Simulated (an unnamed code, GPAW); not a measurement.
# MgI2 (model structure): what the settings do to the optical spectrum

How far do the settings move the optical read-outs of MgI2 (model structure)? The structure is a model built here, which may or may not match a known phase. The cell is first relaxed with the unnamed code.

Program: GPAW 26.7.0. Level of theory: DFT, revPBE, plane-wave PAW (GPAW data sets), scalar-relativistic, RPA, optical limit. Results are calculated unless marked as measured.

## Step 1: The starting structure

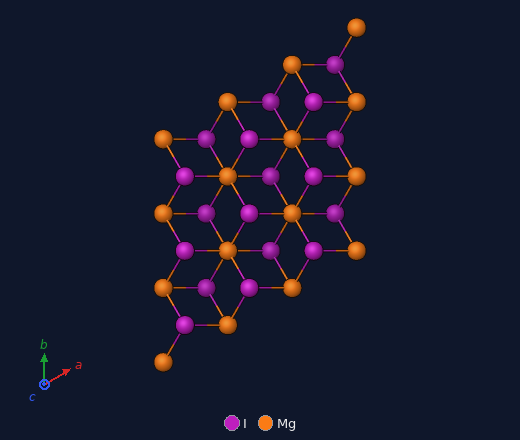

Start, viewed from above; iodine pink, magnesium orange. 3×3×1 cells are drawn. Some periodic images of atoms are drawn too.

The cell holds 3 atoms: 2 I and 1 Mg. Cell: a = 4.323 Å, b = 4.323 Å, c = 30.600 Å, α = 90.0°, β = 90.0°, γ = 60.0°. All Cd replaced by Mg in a single layer of CdI2. Vacuum lies along c. The height across the vacuum is the one that the program set for its solve, not the one typed.

## Step 2: Relaxation

The structure was built or cut out here, so it is relaxed before any spectrum is computed.

This step: DFT, revPBE, plane-wave PAW, default files, scalar-relativistic, relaxation (unnamed code).

The input, input.yaml:

```yaml
crystal:
  lattice:
    - [4.3230586217, 0.0, 0.0]
    - [2.1615293109, 3.7438785885, 0.0]
    - [0.0, 0.0, 19.42214369]
  atoms:
    - { symbol: I, position: [0.6666666667, 0.6666666667, 0.41246465] }
    - { symbol: I, position: [0.3333333333, 0.3333333333, 0.58753535] }
    - { symbol: Mg, position: [0.0, 0.0, 0.5] }
  periodic: [true, true, false]
kpoints:
  mp_grid: { grid: [6, 6, 1] }
scf:
  occupations: { method: fermi_dirac, width: 0.05 }
hamiltonian:
  xc: revpbe
output:
  forces: true
  stress: true
relax:
  f_tol: 0.02
  max_steps: 50
  cell: {}
```

Run with:

```sh
> dft run input.yaml --threads 1 --pin off --max-ram 4096MiB --backend cpu --events-out ev --progress --plain --runs-dir out
```

Numbers of over 12 decimals in the logs are rounded to 6 here.

Log:

```text
[...]
F+E_penalty+E_count = -16967.91961226 eV   max|allowed force component| = 9.845e-5 eV/Å   (the final SCF, on the basis selected at the relaxed cell)
  cell:  # Å, volume = 482.7476 Å³
    - [4.268060, -2.8499954341027856e-11, 0]
    - [2.134030, 3.696248, 0]
    - [0, 0, 30.600497]
  atoms:
    - { symbol: I, position: [0.666667, 0.666667, 0.262560] }
    - { symbol: I, position: [0.333333, 0.333333, 0.372141] }
    - { symbol: Mg, position: [0, 0, 0.317350] }
[key lines of the parts left out:]
SCF converged after 5 iterations
Free energy (F): -16967.919612 eV
Fermi energy:    -4.599398 eV
P = ½ c Tr σ = -0.0046 N/m
```

The job ended after 26 s (1 thread of Arm Neoverse V2, shared host; peak memory 0.56 GiB).

With the open boundary the program solves in a cell lengthened to 30.6 Å along the normal; volumes below are of that cell.

Step by step:

| step | energy less that of the first step (eV) | largest force component (eV/Å) | volume (Å³) |
| --- | --- | --- | --- |
| 1 | 0.0000 | 0.1770 | 495.27 |
| 2 | -0.0085 | 0.0714 | 492.58 |
| 3 | -0.0116 | 0.0086 | 489.10 |
| 4 | -0.0131 | 0.0115 | 483.65 |
| 5 | -0.0132 | 0.0001 | 482.75 |
| 6* | -0.0130 | 0.0001 | 482.75 |

Relaxation steps marked * repeat the geometry before them on a plane-wave basis chosen anew for their cell, so energy and pressure can jump there.

The run keeps the 12 symmetry operations that it works with, so distortions that break them were not tested.

| cell as run | before | after | change |
| --- | --- | --- | --- |
| a (Å) | 4.323 | 4.268 | -1.3 % |
| b (Å) | 4.323 | 4.268 | -1.3 % |

The atoms that moved most (Å, along periodic axes as changes of fractional coordinates times the final cell, across vacuum about the mean position):

```csv
atom,dx,dy,dz,length
I2,0.000,0.000,-0.024,0.024
I1,0.000,0.000,0.024,0.024
```

Final coordinates:

```cif
data_structure
_symmetry_space_group_name_H-M 'P 1'
_symmetry_Int_Tables_number 1
_cell_length_a 4.2681
_cell_length_b 4.2681
_cell_length_c 30.6005
_cell_angle_alpha 90.000
_cell_angle_beta 90.000
_cell_angle_gamma 60.000
_cell_volume 482.75
loop_
_atom_site_label
_atom_site_type_symbol
_atom_site_fract_x
_atom_site_fract_y
_atom_site_fract_z
_atom_site_occupancy
I1 I 0.66667 0.66667 0.26256 1
I2 I 0.33333 0.33333 0.37214 1
Mg3 Mg 0.00000 0.00000 0.31735 1
```

The relaxation ends with a largest force component of 9.8e-5 eV/Å.

## Step 3: Ground state

First the ground state: is it a metal or has it a gap?

This step: DFT, revPBE, plane-wave PAW (GPAW data sets), scalar-relativistic, ground state (GPAW 26.7.0).

The cell differs from the one that the last finished run ended in (c 30.600 → 19.422 Å).

The input, gs.py:

```python
from ase import Atoms
from ase.dft.bandgap import bandgap
from gpaw import GPAW, PW, FermiDirac

atoms = Atoms(['I', 'I', 'Mg'],
              cell=[[4.268060132859, -0.000000000029, 0.000000000000],
                    [2.134030066455, 3.696248499921, 0.000000000000],
                    [0.000000000000, 0.000000000000, 19.422143690000]],
              scaled_positions=[[0.666666666667, 0.666666666667, 0.413674923100],
                                [0.333333333333, 0.333333333333, 0.586325076900],
                                [0.000000000000, 0.000000000000, 0.500000000000]],
              pbc=[True, True, False])
atoms.calc = GPAW(mode=PW(500), xc='revPBE', kpts={'size': (6, 6, 1), 'gamma': True},
                  occupations=FermiDirac(0.05), maxiter=150, txt='gs.txt')
print('energy (eV)', atoms.get_potential_energy())
print('Fermi level (eV)', atoms.calc.get_fermi_level())
print('valence electrons', atoms.calc.get_number_of_electrons())
print('gap (eV)', bandgap(atoms.calc, output=None)[0])
print('direct gap (eV)', bandgap(atoms.calc, direct=True, output=None)[0])
atoms.calc.write('gs.gpw')
```

Run with:

```sh
> OMP_NUM_THREADS=1 python gs.py
```

Log:

```text
__  _  _
 | _ |_)|_||  |
 |__||  | ||/\| - 26.7.0

Versions:
  Python: 3.12.14
  ASE:    3.29.0
  Numpy:  2.5.5
  Scipy:  1.18.1
  Libxc:  7.0.0

Input parameters:
  mode=PW(ecut=500.0),
  kpts=MonkhorstPack(size=(6, 6, 1), gamma=True),
  maxiter=150,
  occupations=Occupations(name='fermi-dirac', width=0.05, fixmagmom=False),
  xc=XC(name='revPBE')

Diagonalizing LCAO Hamiltonian
Converting LCAO to pw mode

[...]
|         14 |         3.184 |     0.000 |
|         15 |         3.196 |     0.000 |

Gap: 3.775 eV
Transition (v -> c):
  (s=0, k=0, n=11, [0.00, 0.00, 0.00]) -> (s=0, k=6, n=12, [0.50, 0.50, 0.00])
Direct/indirect transitions are different
Direct gap: 4.025 eV
Transition at: (s=0, k=0, n=11, [0.00, 0.00, 0.00])
vacuum-level: 2.945  # V

--- standard output ---
energy (eV) -7.232086
Fermi level (eV) -1.317271
valence electrons 24.0
gap (eV) 3.774918
direct gap (eV) 4.024605
[key lines of the parts left out:]
Converged in 17 steps
Free energy:      -7.232086
dipole moment: (-9.159943, -5.288495, 0.000169)  # |e|*Ang
```

Numbers from this step:

```
energy                 : -7.232 eV
Fermi energy           : -1.317 eV
gap on the k-mesh      : 3.775 eV
direct gap on the mesh : 4.025 eV
electrons              : 24
```

There is a gap, 3.77 eV on this mesh (points off the mesh can give less), so no carriers' term is needed.

## Step 4: Bands for the response

At the fixed density, many empty bands are solved on the mesh of the response, since the spectrum sums over them.

This step: DFT, revPBE, plane-wave PAW (GPAW data sets), scalar-relativistic, bands at fixed density (GPAW 26.7.0).

The input, nscf.py:

```python
from ase.dft.bandgap import bandgap
from gpaw import GPAW, FermiDirac

calc = GPAW('gs.gpw').fixed_density(kpts={'size': (18, 18, 1), 'gamma': True}, nbands=63, convergence={'bands': 57},
                                    occupations=FermiDirac(0.001), txt='nscf.txt')
print('gap (eV)', bandgap(calc, output=None)[0])
print('direct gap (eV)', bandgap(calc, direct=True, output=None)[0])
print('top band over the Fermi level (eV)', min(calc.get_eigenvalues(kpt=k)[56] for k in range(len(calc.get_ibz_k_points()))) - calc.get_fermi_level())
calc.write('full.gpw', mode='all')
```

Run with:

```sh
> OMP_NUM_THREADS=1 python nscf.py
```

Log:

```text
Diagonalizing LCAO Hamiltonian
Converting LCAO to pw mode
convergence criteria:
- Maximum integral of absolute [eigenst]ate change: 4e-08 eV^2 / valence electron
maximum number of iterations: 150

SCF iterations
|iter     |      energy | eigst |  dens |
|iter:   1||             | +3.72 |       |
|iter:   2||             | +2.50 |       |
|iter:   3||             | +1.78 |       |
[...]
|iter:  14||             | -6.42 |       |
|iter:  15||             | -6.97 |       |
|iter:  16||             | -7.53c|       |
SCF steps: 16
  __  _  _
 | _ |_)|_||  |
 |__||  | ||/\| - 26.7.0

Versions:
  Python: 3.12.14
  ASE:    3.29.0
  Numpy:  2.5.5
  Scipy:  1.18.1
  Libxc:  7.0.0

Input parameters:
  mode=PW(ecut=500.0),
  convergence={'bands': 57},
  gpts=array([ 24,  24, 105]),
  kpts=MonkhorstPack(size=(18, 18, 1), gamma=True),
  maxiter=150,
  nbands=63,
  occupations=Occupations(name='fermi-dirac', width=0.001, fixmagmom=False),
  parallel={},
  xc=XC(name='revPBE')

--- standard output ---
gap (eV) 3.774918
direct gap (eV) 4.024605
top band over the Fermi level (eV) 15.839310
```

## Step 5: Dielectric function, RPA

Local fields let the induced charge screen the field inside the cell, which as a rule lowers ε, most along directions where the density is uneven.

This step: DFT, revPBE, plane-wave PAW (GPAW data sets), scalar-relativistic, RPA, optical limit (GPAW 26.7.0).

The input, df.py:

```python
from gpaw.response.df import DielectricFunction

df = DielectricFunction('full.gpw', frequencies={'type': 'nonlinear', 'domega0': 0.03, 'omega2': 8},
                        ecut=80,
                        eta=0.2,
                        nbands=57,
                        truncation='2D',
                        txt='df.txt')
for direction in ['x', 'z']:
    df.get_polarizability(xc='RPA', direction=direction, filename=f'df_{direction}.csv')
```

Run with:

```sh
> OMP_NUM_THREADS=1 python df.py
```

Log:

```text
Using integrator: PointIntegrator
NonLinearFrequencyDescriptor(from 0.000 to 96.040 eV, 537 points)
Nonperiodic BCs:  [False False  True]
Using integrator: PointIntegrator
NonLinearFrequencyDescriptor(from 0.000 to 96.040 eV, 537 points)
Nonperiodic BCs:  [False False  True]

Calculating chi0 body with:
    Ground state adapter containing:
    Number of spins: 1
    Number of kpoints: 324
    Number of irreducible kpoints: 37
    Number of completely occupied states: 12
    Number of partially occupied states: 12

    Linear response parametrization:
    q_c: [0.0, 0.0, 0.0]
[...]
Calculating chi0 optical extensions with:
    Ground state adapter containing:
    Number of spins: 1
    Number of kpoints: 324
    Number of irreducible kpoints: 37
    Number of completely occupied states: 12
    Number of partially occupied states: 12

    Linear response parametrization:
    Number of frequency points: 537
    Planewave cutoff: 80.0
    Number of bands: 57
    Number of planewaves: 491
    Broadening (eta): 0.2
Integrating chi0 head and wings.

Symmetries of q_c:
    Direct symmetries (Uq -> q): 12
    Indirect symmetries (TUq -> q): 0
In total 12 allowed symmetries.

37 groups of equivalent kpoints. 88.580247% reduction.

Integral kind: spectral function wings
```

Read-outs, printed or worked out from the files:

* static polarisability along x: 1.525 Å
* strongest absorbance peak: 8.386 eV
* peak absorbance: 11.51 %

Values under the direct gap are tails of Lorentzian lines. The absorbance of the free sheet, E ∥ x by photon energy; read off at these points:

```csv
photon energy (eV),"absorbance of the free sheet, E ∥ x (%)"
0.0,0
1.0,0.00939
2.0,0.0461
3.0,0.163
4.0,1.30
5.0,6.22
6.0,10.8
7.0,9.90
8.0,11.2
8.4,11.5
9.0,8.41
10.0,6.44
11.0,6.32
12.0,4.80
13.0,4.16
14.0,3.31
15.0,3.47
```

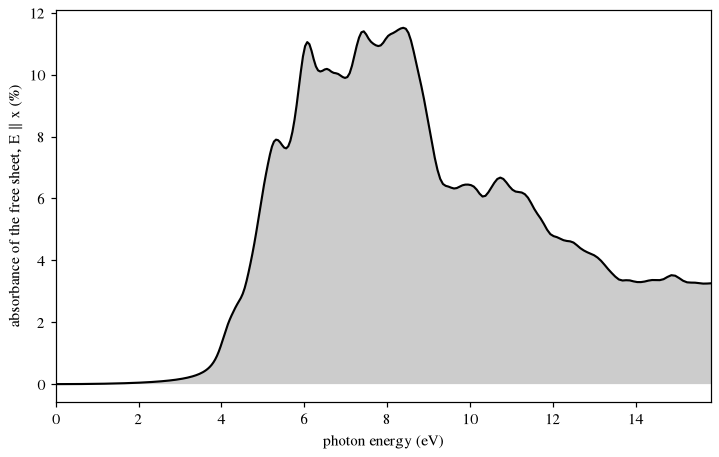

Absorbance of the free sheet, E ∥ x against photon energy.

The absorbance of the free sheet, E ∥ x has its highest peak at 8.39 eV. 

## Step 6: Broadening, 0.02 eV

The broadening is typed; it stands in for lifetimes and for the finite mesh, and it sets peak heights.

Edit df.py of step 5 so:

```diff
@@ -4,3 +4,3 @@
                         ecut=80,
-                        eta=0.2,
+                        eta=0.02,
                         nbands=57,
@@ -8,3 +8,3 @@
                         txt='df.txt')
-for direction in ['x', 'z']:
+for direction in ['x']:
     df.get_polarizability(xc='RPA', direction=direction, filename=f'df_{direction}.csv')
```

Run with:

```sh
> OMP_NUM_THREADS=1 python df.py
```

Log:

```text
Using integrator: PointIntegrator
NonLinearFrequencyDescriptor(from 0.000 to 96.040 eV, 537 points)
Nonperiodic BCs:  [False False  True]
Using integrator: PointIntegrator
NonLinearFrequencyDescriptor(from 0.000 to 96.040 eV, 537 points)
Nonperiodic BCs:  [False False  True]

Calculating chi0 body with:
    Ground state adapter containing:
    Number of spins: 1
    Number of kpoints: 324
    Number of irreducible kpoints: 37
    Number of completely occupied states: 12
    Number of partially occupied states: 12

    Linear response parametrization:
    q_c: [0.0, 0.0, 0.0]
[...]
Calculating chi0 optical extensions with:
    Ground state adapter containing:
    Number of spins: 1
    Number of kpoints: 324
    Number of irreducible kpoints: 37
    Number of completely occupied states: 12
    Number of partially occupied states: 12

    Linear response parametrization:
    Number of frequency points: 537
    Planewave cutoff: 80.0
    Number of bands: 57
    Number of planewaves: 491
    Broadening (eta): 0.02
Integrating chi0 head and wings.

Symmetries of q_c:
    Direct symmetries (Uq -> q): 12
    Indirect symmetries (TUq -> q): 0
In total 12 allowed symmetries.

37 groups of equivalent kpoints. 88.580247% reduction.

Integral kind: spectral function wings
```

Read-outs, printed or worked out from the files:

```
static polarisability along x : 1.526 Å
```

The sum runs over mesh points 0.09 Å⁻¹ apart with no interpolation, so peaks are partly noise of the mesh and static values carry its error.

The absorbance of the free sheet has structure finer than the step of the table below, so its rows give means over 1 eV, whole bins alone (the curve runs from 0 to 15.8 eV). Peaks (eV: height): base run 8.4: 11.5; broadening, 0.02 eV 5.3: 11.8, 6.0: 15.6, 6.5: 13.0, 6.8: 11.8, 7.4: 15.3, 8.0: 13.3, 8.5: 13.8.

The runs together. The absorbance of the free sheet by photon energy; means over each step:

```
photon energy (eV)  base run (%)  broadening, 0.02 eV (%)
                 1        0.0105                  0.00105
                 2        0.0489                  0.00491
                 3         0.180                   0.0183
                 4          1.43                     1.17
                 5          5.89                     6.44
                 6          9.62                     10.0
                 7          10.4                     10.9
                 8          11.2                     11.7
                 9          8.53                     8.40
                10          6.31                     6.00
                11          6.33                     6.60
                12          4.97                     4.77
                13          4.09                     4.00
                14          3.35                     3.12
                15          3.38                     3.31
```

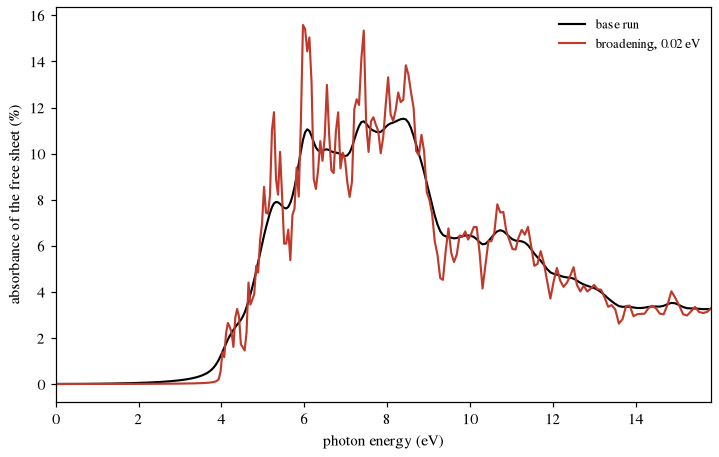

Absorbance of the free sheet, plotted against photon energy.

The static polarisability hardly moves (1.525 to 1.526 Å).

## Step 7: Tetrahedron sum

Tetrahedron integration interpolates energies linearly between mesh points.

Edit df.py of step 6 so:

```diff
@@ -4,5 +4,6 @@
                         ecut=80,
-                        eta=0.02,
+                        eta=0.2,
                         nbands=57,
                         truncation='2D',
+                        integrationmode='tetrahedron integration',
                         txt='df.txt')
```

Run with:

```sh
> OMP_NUM_THREADS=1 python df.py
```

Log:

```text
Using integrator: TetrahedronIntegrator
NonLinearFrequencyDescriptor(from 0.000 to 96.040 eV, 537 points)
Nonperiodic BCs:  [False False  True]
Using integrator: TetrahedronIntegrator
NonLinearFrequencyDescriptor(from 0.000 to 96.040 eV, 537 points)
Nonperiodic BCs:  [False False  True]

Calculating chi0 body with:
    Ground state adapter containing:
    Number of spins: 1
    Number of kpoints: 324
    Number of irreducible kpoints: 37
    Number of completely occupied states: 12
    Number of partially occupied states: 12

    Linear response parametrization:
[...]
37 groups of equivalent kpoints. 88.580247% reduction.

Calculating chi0 optical extensions with:
    Ground state adapter containing:
    Number of spins: 1
    Number of kpoints: 324
    Number of irreducible kpoints: 37
    Number of completely occupied states: 12
    Number of partially occupied states: 12

    Linear response parametrization:
    Number of frequency points: 537
    Planewave cutoff: 80.0
    Number of bands: 57
    Number of planewaves: 491
    Broadening (eta): 0.2
Integrating chi0 head and wings.

Symmetries of q_c:
    Direct symmetries (Uq -> q): 12
    Indirect symmetries (TUq -> q): 0
In total 12 allowed symmetries.

37 groups of equivalent kpoints. 88.580247% reduction.
```

This step gave:

```
static polarisability along x : 1.625 Å
strongest absorbance peak     : 6.103 eV
peak absorbance               : 12.16 %
```

The tetrahedron sum gives smoother curves; where it departs from the point sum, at least one of the two isn't converged on this mesh.

The absorbance of the free sheet has structure finer than the step of the table below, so its rows give means over 1 eV, whole bins alone (the curve runs from 0 to 15.8 eV). Peaks (eV: height): base run 8.4: 11.5; tetrahedron sum 6.1: 12.1, 8.0: 12.1.

The runs together. Table of absorbance of the free sheet by photon energy; means over each step:

| photon energy (eV) | base run (%) | tetrahedron sum (%) |
| --- | --- | --- |
| 1 | 0.0105 | 0.0114 |
| 2 | 0.0489 | 0.0534 |
| 3 | 0.180 | 0.195 |
| 4 | 1.43 | 1.60 |
| 5 | 5.89 | 6.58 |
| 6 | 9.62 | 10.5 |
| 7 | 10.4 | 10.6 |
| 8 | 11.2 | 11.7 |
| 9 | 8.53 | 8.88 |
| 10 | 6.31 | 6.25 |
| 11 | 6.33 | 6.14 |
| 12 | 4.97 | 5.17 |
| 13 | 4.09 | 4.15 |
| 14 | 3.35 | 3.34 |
| 15 | 3.38 | 3.45 |

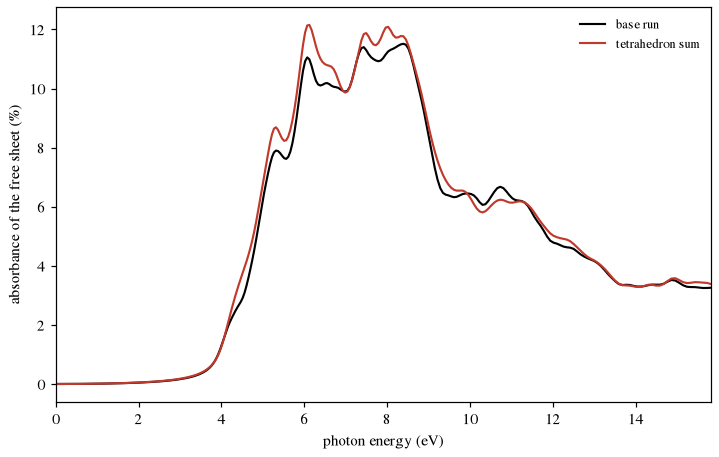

Absorbance of the free sheet, plotted against photon energy.

The static polarisability goes from 1.52 to 1.62 Å and the strongest peak, at 8.39 eV before, now lies at 6.10 eV.

(Continued in part 2 of 2.)

[Machine, clock and banner lines and Python warnings are left out of the logs.]

[Logs are printed without paths, hosts, clocks, repeated set-up lines and the standing remarks that a program may print on its own settings, such as how far it seeks lower states.]

[Hosts, paths, dates, database ids (printed as entryN), source tags and the programs' standing remarks are cut or masked in the printed files.]
